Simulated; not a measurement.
# Zone-centre vibrations of CaC₂

CaC₂, trigonal, space group R3̄m (No. 166); a = 3.769 Å and c = 11.566 Å. The modes were computed with LDA by linear response. Each line is drawn with a width of 10 cm⁻¹, chosen for the plot; the lines are those of transverse modes, and the longitudinal ones of polar modes lie higher.

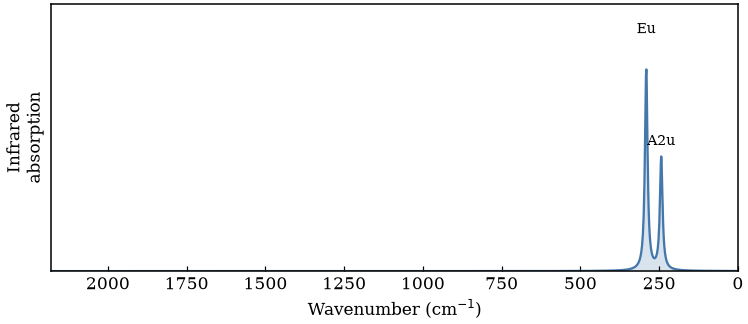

The primitive cell has three atoms, so there are 6 optical modes at the zone centre; they fall on four frequencies. In the infrared spectrum the Eu mode at 291.0 cm⁻¹ is the strongest.

```
frequency (cm⁻¹)  modes  symmetry  infrared (strongest = 100)
           243.4      1       A2u                          56
           267.6      2        Eg                           0
           291.0      2        Eu                         100
          1927.8      1       A1g                           0
```

The run says nothing on whether this crystal structure is the stable one.

The run (DFPT phonons, LDA, CaC2, 3 atoms, k-mesh 9×9×9, cutoff 1115.7 eV) took 1.8 min on 4 threads of Arm Neoverse V1, shared host.
